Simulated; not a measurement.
# Angle-resolved view of the (001) face of hcp Re (6-atom slab), part 3 of 3

How far below the vacuum do the levels of the (001) face of hcp Re (6-atom slab) lie, and where along the normal do they sit? Spin–orbit coupling is left out of the bands unless a step names it.

DFT, PBEsol, plane-wave PAW, scalar-relativistic; PAW set soft_1.

So far, work function, upper face (eV): step 3 (relaxing the atoms) 5.00; step 4 (bands by layer) 5.01.

## (5) Z+1 stand-in on atom 1

System of this step: Re23Os. The cell holds 24 atoms: 1 Os and 23 Re. Its edges and angles: a = 5.522 Å, b = 5.522 Å, c = 25.145 Å, α = 90.0°, β = 90.0°, γ = 120.0°. It derives from Re. Regions: L1, 4 atoms (1 Os and 3 Re); L2, 4 atoms (4 Re); L3, 4 atoms (4 Re); mid, 4 atoms (4 Re); rest, 8 atoms (8 Re). Vacuum lies along c.

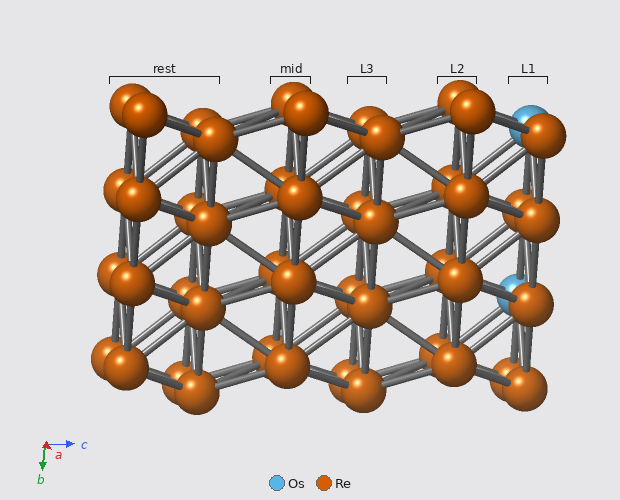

The cell of this step (osmium blue, rhenium orange). 1×2×1 cells are drawn.

An atom with a screened core hole acts much like the next element, so total energies with that element on different sites give core-level shifts. The cell is repeated 2×2×1 to part the stand-in from its images.

Input file input.yaml:

```yaml
crystal:
  lattice:
    - [5.5216, 0.0, 0.0]
    - [-2.7608, 4.7818458696, 0.0]
    - [0.0, 0.0, 25.1455]
  atoms:
    - { symbol: Os, position: [0.1666666667, 0.3333333333, 0.7178742666] }
    - { symbol: Re, position: [0.1666666667, 0.8333333333, 0.7178742666] }
    - { symbol: Re, position: [0.6666666667, 0.3333333333, 0.7178742666] }
    - { symbol: Re, position: [0.6666666667, 0.8333333333, 0.7178742666] }
    - { symbol: Re, position: [0.3333333333, 0.1666666667, 0.6350207953] }
    - { symbol: Re, position: [0.3333333333, 0.6666666667, 0.6350207953] }
    - { symbol: Re, position: [0.8333333333, 0.1666666667, 0.6350207953] }
    - { symbol: Re, position: [0.8333333333, 0.6666666667, 0.6350207953] }
    - { symbol: Re, position: [0.1666666667, 0.3333333333, 0.544324034] }
    - { symbol: Re, position: [0.1666666667, 0.8333333333, 0.544324034] }
    - { symbol: Re, position: [0.6666666667, 0.3333333333, 0.544324034] }
    - { symbol: Re, position: [0.6666666667, 0.8333333333, 0.544324034] }
    - { symbol: Re, position: [0.3333333333, 0.1666666667, 0.455675966] }
    - { symbol: Re, position: [0.3333333333, 0.6666666667, 0.455675966] }
    - { symbol: Re, position: [0.8333333333, 0.1666666667, 0.455675966] }
    - { symbol: Re, position: [0.8333333333, 0.6666666667, 0.455675966] }
    - { symbol: Re, position: [0.1666666667, 0.3333333333, 0.3649792047] }
    - { symbol: Re, position: [0.1666666667, 0.8333333333, 0.3649792047] }
    - { symbol: Re, position: [0.6666666667, 0.3333333333, 0.3649792047] }
    - { symbol: Re, position: [0.6666666667, 0.8333333333, 0.3649792047] }
    - { symbol: Re, position: [0.3333333333, 0.1666666667, 0.2821257334] }
    - { symbol: Re, position: [0.3333333333, 0.6666666667, 0.2821257334] }
    - { symbol: Re, position: [0.8333333333, 0.1666666667, 0.2821257334] }
    - { symbol: Re, position: [0.8333333333, 0.6666666667, 0.2821257334] }
kpoints:
  mp_grid: { grid: [12, 12, 1] }
scf:
  occupations: { method: fermi_dirac, width: 0.05 }
  n_extra_bands: 10
hamiltonian:
  xc: pbesol
  pseudopotentials: { kind: paw, paw: { folder: soft_1 }, xc_functional: pbe }
output:
  forces: true
  write_potential: true
  volumetric_format: []
efield:
  axis: 3
  dipole_correction: true
```

Started as:

```
> dft run input.yaml --threads 4 --pin off --max-ram 14336MiB --backend cpu --events-out ev --progress --plain --runs-dir out
```

Numbers of over 12 decimals in the logs are rounded to 6 here.

The program printed:

```text
[...]
Crystal: 24 atoms, lattice volume = 663.928 Å³
Basis set: ecut = 420 eV, 12979 PW (Γ), exchange–correlation on 80×80×360 points (8 copies of the dense FFT grid, shifted against one another)
Bands: 191, of which v1, the nominal top of the filled ones, is band 181 counted from 1 (180 counted from 0)
Symmetry: 6 space group operations
[...]
k-points: 19 of 144 (time reversal used)
[...]
SCF iter   1: F=—  HF=-258235.495484 eV  |F-HF|=—  |Δ(HF+E_count)|=         —  Δρ=5.05e-2  dr2=9.91e1  ethr=3.10e-3  p=-0.000 e·Å  D=-1.57e-7 V/Å  ΔV_dip=0.00 eV  dr2_dipole=1.19e0  V_vac-E_F(+/−)=7.73/7.73 eV  ⟨swp⟩=9.6  Hψ=18766  notcnv=0
efield: sawtooth ramp at fractional position 0.9500 (placed from the atoms, in the widest stretch of the axis that holds none; the zero of the levels goes with the place), width 0.1000; the density the first Hamiltonian is built on has a dipole p = -0.000 e·Å; the dipole correction subtracts the counter field D = -1.57e-7 V/Å, which shifts the + side's vacuum level by +0.00 eV against the − side's; the planar-averaged density in the ramp window peaks in size at 1.2e-5 e/Å³
[...]
SCF iter   2: F=—  HF=-258235.072227 eV  |F-HF|=—  |Δ(HF+E_count)|=   4.23e-1  Δρ=4.69e-2  dr2=8.92e1  ethr=3.10e-3  p=-0.032 e·Å  D=-8.62e-3 V/Å  ΔV_dip=0.22 eV  dr2_dipole=1.68e-1  V_vac-E_F(+/−)=3.70/3.48 eV  ⟨swp⟩=4.0  Hψ=9877  notcnv=0  defer=2
[...]
SCF iter  11: F=-258225.368702 eV  HF=-258225.368702 eV  |F-HF|=1.46e-9  |Δ(HF+E_count)|=   1.86e-7  Δρ=1.17e-6  dr2=1.53e-8  ethr=2.77e-11  p=0.003 e·Å  D=8.49e-4 V/Å  ΔV_dip=-0.02 eV  dr2_dipole=4.86e-9  V_vac-E_F(+/−)=4.97/4.99 eV  ⟨swp⟩=14.9  Hψ=33636  notcnv=0
WARN: efield: at this solve's end the planar-averaged density reaches 1.52e-5 e/Å³ inside the ramp window [0.9102, 0.0898] (bound 1e-5 e/Å³), and -6.40e-6 e/Å³ on another of its planes; by the running means of the window's planes the mean density over a ramp is at most 1.32e-5 e/Å³, which is held to the bound (the quickstart, § The vacuum guard, A window that rings); the window's nearer edge stands 4.84 Å from this s [...]
SCF 1 converged in 11 iterations: F = -258225.368702 eV  dr2 = 1.53e-8
[...]
SCF converged after 11 iterations
Free energy (F): -258225.368702 eV
[...]
Internal energy: -258225.234357 eV  (E = F + TS)
E sigma→0 (E₀):  -258225.301530 eV
Entropy (-TS):   -0.134346 eV (-5.598 meV/atom)
Fermi energy:    10.429783 eV
Dipole field:    D = 0.000901 V/Å  (p = 0.003305 e·Å, saw-weighted, corrected)
Work function:   Φ+ = 4.9686 eV   Φ− = 4.9913 eV
Levels:          The Fermi level and band energies are counted from a zero that moves with the ramp; work functions are not
Vacuum region:   at the solve's end the planar-averaged density reaches 1.52e-5 e/Å³ inside the ramp window [0.9102, 0.0898] (bound 1e-5 e/Å³), and -6.40e-6 e/Å³ on another of its planes; by the running means of the window's planes the mean density over a ramp is at most 1.32e-5 e/Å³, which is held to the bound (the quickstart, § The vacuum guard, A window that rings)
[...]
--- Forces (eV/Å), atoms counted from 1 ---
  atom   1  Os    -0.00000000    -0.00000000    -0.25542615
  atom   2  Re     0.04593880     0.02652278    -0.18094697
  atom   3  Re    -0.00000000    -0.05304556    -0.18094697
  atom   4  Re    -0.04593880     0.02652278    -0.18094697
  atom   5  Re     0.05399692    -0.03117514     0.35897110
  atom   6  Re     0.00000000     0.06235028     0.35897110
  atom   7  Re    -0.05399692    -0.03117514     0.35897110
  atom   8  Re    -0.00000000     0.00000000     0.02589001
  atom   9  Re    -0.00000000     0.00000000    -0.97971614
  atom  10  Re    -0.02548598    -0.01471434    -0.88565260
  atom  11  Re    -0.00000000     0.02942867    -0.88565260
  atom  12  Re     0.02548598    -0.01471434    -0.88565260
  atom  13  Re     0.00550755    -0.00317978     0.85195444
  atom  14  Re     0.00000000     0.00635957     0.85195444
  atom  15  Re    -0.00550755    -0.00317978     0.85195444
  atom  16  Re     0.00000000    -0.00000000     0.87038450
  atom  17  Re     0.00000000    -0.00000000     0.00132868
  atom  18  Re     0.00327200     0.00188909    -0.01524855
  atom  19  Re     0.00000000    -0.00377818    -0.01524855
  atom  20  Re    -0.00327200     0.00188909    -0.01524855
  atom  21  Re     0.00213763    -0.00123416    -0.01304337
  atom  22  Re     0.00000000     0.00246832    -0.01304337
  atom  23  Re    -0.00213763    -0.00123416    -0.01304337
  atom  24  Re     0.00000000     0.00000000    -0.01058629
  max |Σ_I F_I| component: 2.33e-5 eV/Å
--- Band table (eV; the first three rows and the last of 19) ---
  k-point 0: bands = [... 177 lower, 10.9447, 10.9447, 11.2006, 11.5382, 11.5382, 11.6298, 11.6298, 11.6869, ... 6 higher]
  k-point 1: bands = [... 177 lower, 10.8486, 10.9046, 11.0244, 11.4133, 11.4151, 11.4827, 11.5209, 11.5491, ... 6 higher]
  k-point 2: bands = [... 177 lower, 10.5044, 10.8035, 10.8998, 10.9312, 10.9365, 10.9970, 11.3592, 11.3729, ... 6 higher]
  k-point 18: bands = [... 177 lower, 10.0619, 10.2925, 10.3389, 10.6109, 10.7180, 10.7453, 10.7775, 10.7976, ... 6 higher]
```

It took 7 min on 4 threads of Intel Xeon at 2.50GHz (Skylake/Cascade Lake), shared host; peak memory 3.7 GiB.

This step gave:

```yaml
free_energy: -258225.3687 eV
energy_at_zero_smearing: -258225.3015 eV
smearing_term_ts: 0.1343 eV
fermi_energy: 10.43 eV
symmetry_operations: 6
```

## (6) Z+1 stand-in on atom 5

System of this step: Re23Os. The cell holds 24 atoms: 23 Re and 1 Os. Cell: a = 5.522 Å, b = 5.522 Å, c = 25.145 Å, α = 90.0°, β = 90.0°, γ = 120.0°. It derives from Re. Regions: L1, 4 atoms (4 Re); L2, 4 atoms (1 Os and 3 Re); L3, 4 atoms (4 Re); mid, 4 atoms (4 Re); rest, 8 atoms (8 Re). Vacuum lies along c.

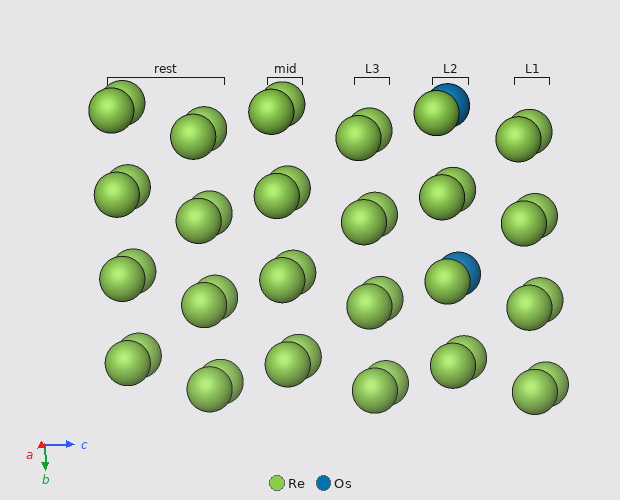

The cell of this step (rhenium green, osmium blue). 1×2×1 cells are drawn.

The same swap on atom 5.

input.yaml: that of step 5 with these lines changed.

```diff
@@ -6,3 +6,3 @@
   atoms:
-    - { symbol: Os, position: [0.1666666667, 0.3333333333, 0.7178742666] }
+    - { symbol: Re, position: [0.1666666667, 0.3333333333, 0.7178742666] }
     - { symbol: Re, position: [0.1666666667, 0.8333333333, 0.7178742666] }
@@ -10,3 +10,3 @@
     - { symbol: Re, position: [0.6666666667, 0.8333333333, 0.7178742666] }
-    - { symbol: Re, position: [0.3333333333, 0.1666666667, 0.6350207953] }
+    - { symbol: Os, position: [0.3333333333, 0.1666666667, 0.6350207953] }
     - { symbol: Re, position: [0.3333333333, 0.6666666667, 0.6350207953] }
```

The program printed:

```text
[...]
Crystal: 24 atoms, lattice volume = 663.928 Å³
Basis set: ecut = 420 eV, 12979 PW (Γ), exchange–correlation on 80×80×360 points (8 copies of the dense FFT grid, shifted against one another)
Bands: 191, of which v1, the nominal top of the filled ones, is band 181 counted from 1 (180 counted from 0)
Symmetry: 6 space group operations
[...]
k-point 1: bands = [... 177 lower, 10.8324, 10.8895, 11.0085, 11.4302, 11.4643, 11.4778, 11.5229, 11.5377, ... 6 higher]
  k-point 2: bands = [... 177 lower, 10.5068, 10.7971, 10.8995, 10.9616, 10.9854, 10.9914, 11.3769, 11.3956, ... 6 higher]
  k-point 18: bands = [... 177 lower, 10.0496, 10.1758, 10.3280, 10.6305, 10.6351, 10.7095, 10.7584, 10.7856, ... 6 higher]
[key lines of the parts left out:]
SCF converged after 11 iterations
Free energy (F): -258225.312251 eV
Fermi energy:    10.421518 eV
Dipole field:    D = -0.001287 V/Å  (p = -0.004720 e·Å, saw-weighted, corrected)
Work function:   Φ+ = 5.0271 eV   Φ− = 4.9948 eV
```

Elapsed: 7.4 min, on 4 threads; peak memory 3.7 GiB.

This step gave:

* free energy: -258225.3123 eV
* energy at zero smearing: -258225.2469 eV
* smearing term TS: 0.1307 eV
* Fermi energy: 10.42 eV

## (7) Z+1 stand-in on atom 9

System of this step: Re23Os. The cell holds 24 atoms: 23 Re and 1 Os. Its edges and angles: a = 5.522 Å, b = 5.522 Å, c = 25.145 Å, α = 90.0°, β = 90.0°, γ = 120.0°. It derives from Re. Regions: L1, 4 atoms (4 Re); L2, 4 atoms (4 Re); L3, 4 atoms (1 Os and 3 Re); mid, 4 atoms (4 Re); rest, 8 atoms (8 Re). Vacuum lies along c.

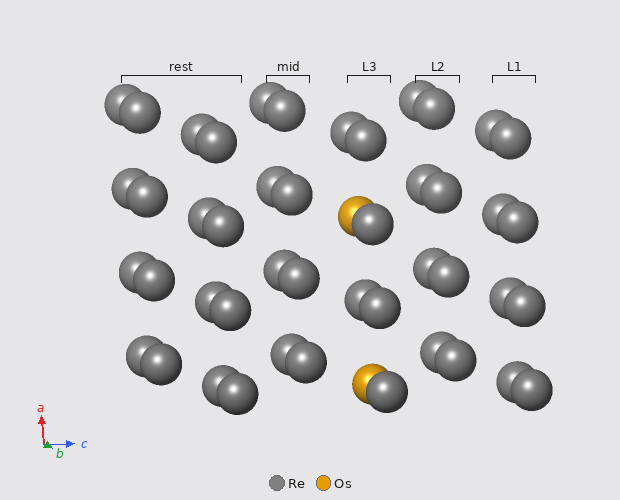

The cell of this step (rhenium grey, osmium orange). 2×1×1 cells are drawn.

The same swap on atom 9.

input.yaml: that of step 6 with these lines changed.

```diff
@@ -10,3 +10,3 @@
     - { symbol: Re, position: [0.6666666667, 0.8333333333, 0.7178742666] }
-    - { symbol: Os, position: [0.3333333333, 0.1666666667, 0.6350207953] }
+    - { symbol: Re, position: [0.3333333333, 0.1666666667, 0.6350207953] }
     - { symbol: Re, position: [0.3333333333, 0.6666666667, 0.6350207953] }
@@ -14,3 +14,3 @@
     - { symbol: Re, position: [0.8333333333, 0.6666666667, 0.6350207953] }
-    - { symbol: Re, position: [0.1666666667, 0.3333333333, 0.544324034] }
+    - { symbol: Os, position: [0.1666666667, 0.3333333333, 0.544324034] }
     - { symbol: Re, position: [0.1666666667, 0.8333333333, 0.544324034] }
```

The program printed:

```text
[...]
Crystal: 24 atoms, lattice volume = 663.928 Å³
Basis set: ecut = 420 eV, 12979 PW (Γ), exchange–correlation on 80×80×360 points (8 copies of the dense FFT grid, shifted against one another)
Bands: 191, of which v1, the nominal top of the filled ones, is band 181 counted from 1 (180 counted from 0)
Symmetry: 6 space group operations
[...]
k-point 1: bands = [... 177 lower, 10.8150, 10.8584, 11.0136, 11.4611, 11.4660, 11.4922, 11.5856, 11.6053, ... 6 higher]
  k-point 2: bands = [... 177 lower, 10.4942, 10.7653, 10.8911, 10.9996, 11.0048, 11.0111, 11.3631, 11.3789, ... 6 higher]
  k-point 18: bands = [... 177 lower, 10.0769, 10.1742, 10.3044, 10.6221, 10.7002, 10.7313, 10.7435, 10.7454, ... 6 higher]
[key lines of the parts left out:]
SCF converged after 11 iterations
Free energy (F): -258225.322355 eV
Fermi energy:    10.423763 eV
Dipole field:    D = 0.000035 V/Å  (p = 0.000127 e·Å, saw-weighted, corrected)
Work function:   Φ+ = 4.9953 eV   Φ− = 4.9962 eV
```

It took 6.9 min on 4 threads; peak memory 3.7 GiB.

Numbers from this step:

* free energy: -258225.3224 eV
* energy at zero smearing: -258225.2589 eV
* smearing term TS: 0.1269 eV

## (8) Z+1 stand-in on atom 13

System of this step: Re23Os. The cell holds 24 atoms: 23 Re and 1 Os. Cell: a = 5.522 Å, b = 5.522 Å, c = 25.145 Å, α = 90.0°, β = 90.0°, γ = 120.0°. It derives from Re. Regions: L1, 4 atoms (4 Re); L2, 4 atoms (4 Re); L3, 4 atoms (4 Re); mid, 4 atoms (1 Os and 3 Re); rest, 8 atoms (8 Re). Vacuum lies along c.

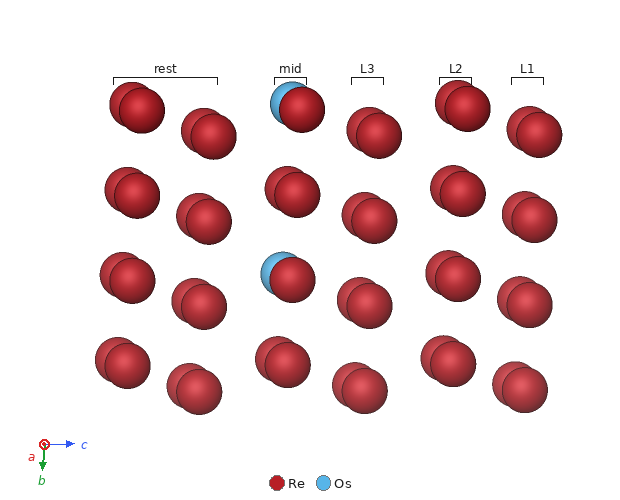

The cell of this step (rhenium red, osmium blue). 1×2×1 cells are drawn.

The same swap on atom 13.

input.yaml: that of step 7 with these lines changed.

```diff
@@ -14,3 +14,3 @@
     - { symbol: Re, position: [0.8333333333, 0.6666666667, 0.6350207953] }
-    - { symbol: Os, position: [0.1666666667, 0.3333333333, 0.544324034] }
+    - { symbol: Re, position: [0.1666666667, 0.3333333333, 0.544324034] }
     - { symbol: Re, position: [0.1666666667, 0.8333333333, 0.544324034] }
@@ -18,3 +18,3 @@
     - { symbol: Re, position: [0.6666666667, 0.8333333333, 0.544324034] }
-    - { symbol: Re, position: [0.3333333333, 0.1666666667, 0.455675966] }
+    - { symbol: Os, position: [0.3333333333, 0.1666666667, 0.455675966] }
     - { symbol: Re, position: [0.3333333333, 0.6666666667, 0.455675966] }
```

The program printed:

```text
[...]
Crystal: 24 atoms, lattice volume = 663.928 Å³
Basis set: ecut = 420 eV, 12979 PW (Γ), exchange–correlation on 80×80×360 points (8 copies of the dense FFT grid, shifted against one another)
Bands: 191, of which v1, the nominal top of the filled ones, is band 181 counted from 1 (180 counted from 0)
Symmetry: 6 space group operations
[...]
k-point 1: bands = [... 177 lower, 10.8150, 10.8584, 11.0136, 11.4611, 11.4660, 11.4922, 11.5856, 11.6053, ... 6 higher]
  k-point 2: bands = [... 177 lower, 10.4942, 10.7653, 10.8911, 10.9996, 11.0048, 11.0111, 11.3631, 11.3789, ... 6 higher]
  k-point 18: bands = [... 177 lower, 10.0769, 10.1742, 10.3044, 10.6221, 10.7002, 10.7313, 10.7435, 10.7454, ... 6 higher]
[key lines of the parts left out:]
SCF converged after 11 iterations
Free energy (F): -258225.322355 eV
Fermi energy:    10.423762 eV
Dipole field:    D = -0.000034 V/Å  (p = -0.000124 e·Å, saw-weighted, corrected)
Work function:   Φ+ = 4.9962 eV   Φ− = 4.9953 eV
```

Run time: 6.6 min. Hardware: 4 threads; peak memory 3.7 GiB; 21 min of CPU time.

## (9) Shifts from the Z+1 runs

An atom with a screened core hole acts like the next element, so the difference of two such total energies is the shift between the two sites; positive is more bound. Shifts count from the last listed atom of each element.

```tsv
atom	region	replaced by	shell meant	free energy (eV)	shift (eV)
Re1	layer 1	Os	4f	-258225.369	-0.05
Re5	layer 2	Os	4f	-258225.312	+0.01
Re9	layer 3	Os	4f	-258225.322	+0.00
Re13	middle	Os	4f	-258225.322	+0.00
```

The stand-in's nearest image is 5.5 Å away. The method gives no absolute levels and the same shift for every shell of an atom. Sites with equal energies can be equivalent by symmetry.

## (10) Outcome

```yaml
work_function: 5.01 eV
states_held_at_the_top: -1.50 eV at Γ (49 % on each face); -1.54 eV at K (50 % on each face); -1.55 eV at K (48 % on each face); -1.58 eV at K (48 % on each face)
re_5d_centre_of_the_filled_part_above_minus_10_ev_from_the_plotted_curve_layer_1: -2.51 eV
re_5d_centre_of_the_filled_part_above_minus_10_ev_from_the_plotted_curve_layer_3: -2.88 eV
re_5d_centre_of_the_filled_part_above_minus_10_ev_from_the_plotted_curve_middle: -2.88 eV
re_core_shifts_among_the_listed_atoms_from_the_last_listed_one: -0.05 to +0.01 eV
```

**Reading.** The Fermi level of the (001) face of hcp Re (6-atom slab) lies 5.01 eV below the vacuum. 5 levels of weight over 0.3 between −3.0 and 1.1 eV at the labelled points keep to the outer layers (over 36 % in the top region, under 6 % in the middle), as surface states do (in so thin a slab a quantum-well level with a node in the middle can look the same); of these the nearest to the zero is at -1.50 eV (Γ). Core shifts by the Z+1 route: Re -0.05 to +0.01 eV. At 21.2 eV the valence spectrum has its highest listed peaks within 10.8 eV at 1.2 eV (Re 5d), 3.6 eV (Re 5d) and 5.0 eV (Re 5d). At 1486.7 eV the valence spectrum has its highest listed peaks within 11 eV at 1.2 eV (Re 5d), 3.6 eV (Re 5d) and 5.0 eV (Re 5d). The shell named is the one with most of the intensity, cross sections included, not always the one with most states there. Small or evenly spaced maxima in the DOS and spectra can be ripples of the k-mesh or the slab's few quantum-well levels. Spin–orbit coupling is left out, which matters for the heavy atoms here. The slab's own atoms span 11.0 Å, so bulk bands appear as a few quantum-well levels, and states of the two faces can mix. The program warns of density or levels in the vacuum in some of these runs, so vacuum levels and energy differences can be a little off.

[Logs are printed without paths, hosts, clocks, repeated set-up lines and the standing remarks that a program may print on its own settings, such as how far it seeks lower states.]

[Hosts, paths, dates, database ids (printed as entryN), source tags and the programs' standing remarks are cut or masked in the printed files.]

[Maps of the electrostatic potential energy from the program leave out the sawtooth potential of an applied field or a dipole correction, so their vacuum need not be flat; work functions include it.]
